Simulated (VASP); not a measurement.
# CsSnBr₃: electron bands, by element

CsSnBr₃, cubic, space group Pm3̄m (No. 221), with a = 5.839 Å. Computed with PBE in VASP (a plane-wave cutoff of 300 eV and 4 × 4 × 4 k-points). The size of the dots shows how much of each state lies on each element, as shares of the weight projected on atoms.

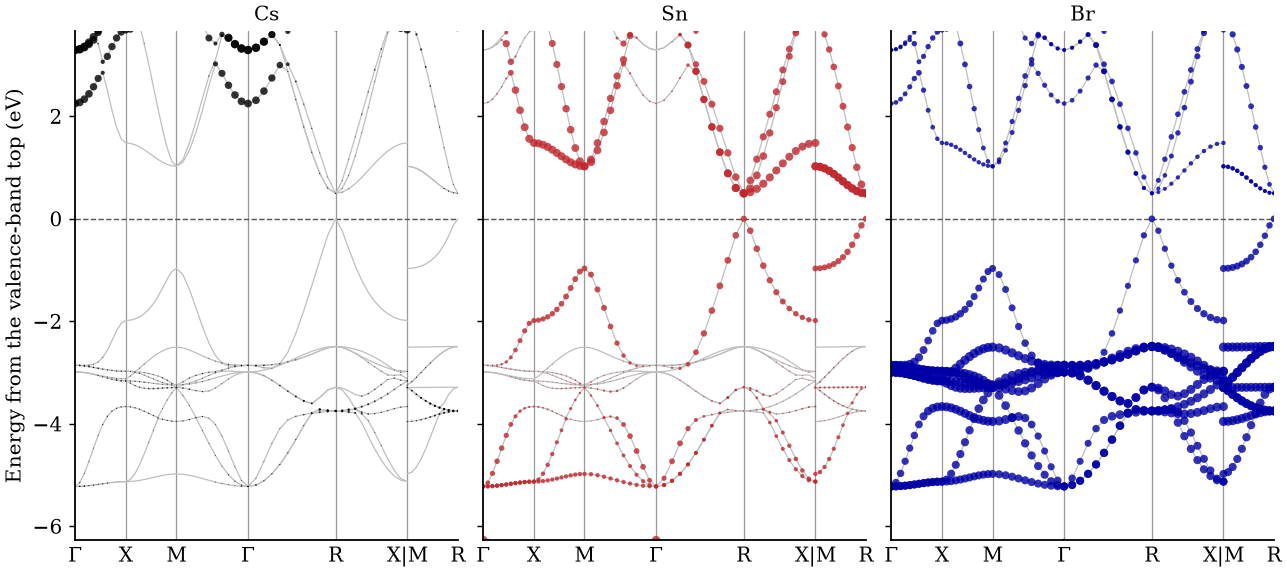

At the valence-band top, at R, 53 % of the weight lies on Br and 47 % on Sn. At the conduction-band bottom, at R, 81 % of the weight lies on Sn, 18 % on Br and 1 % on Cs. Both band edges lie at R on this path. The gap is 0.50 eV and direct on this path, to within 0.01 eV. The run leaves out spin–orbit coupling, which for Sn splits and shifts bands noticeably.

Run time: 18 s on 8 MPI ranks of Intel Xeon 6975P-C (Granite Rapids), shared host (VASP, SCF and bands, PBE, CsSnBr3, 5 atoms, k-mesh 4×4×4, cutoff 300 eV).
